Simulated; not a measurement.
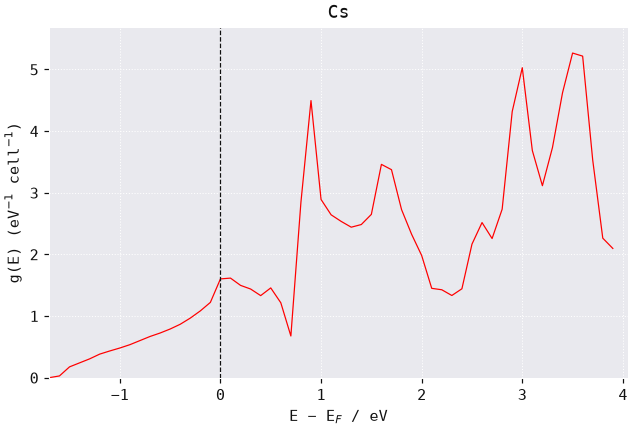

Density of states. Energies are counted from the Fermi level.

Structure: Cs, space group P-1 (No. 2), 1 atom in the cell, cell strained at random at fixed volume; a = 5.42 Å, b = 5.45 Å, c = 5.32 Å, α = 109.19°, β = 108.39°, γ = 109.67°.

PBE, built-in PAW, no spin polarisation, no spin-orbit coupling, 5×5×5 k mesh in the self-consistent step, 420 eV cutoff, Gaussian smearing of 0.05 eV.

What is the density of states at the Fermi level?

Answer. It is a metal. The density of states at the Fermi level is about 1.4 per eV and cell (mean within 0.25 eV).

The density of states comes from the program's own step for it, whose mesh and broadening can differ from those of the self-consistent step. Spin-orbit coupling is left out, which matters for Cs. The k mesh is thin for a density of states, so fine features aren't converged.

The run behind this needed 5.5 s (wall time) on 2 threads of Arm Neoverse V2. The host was shared, and the program was a development build.
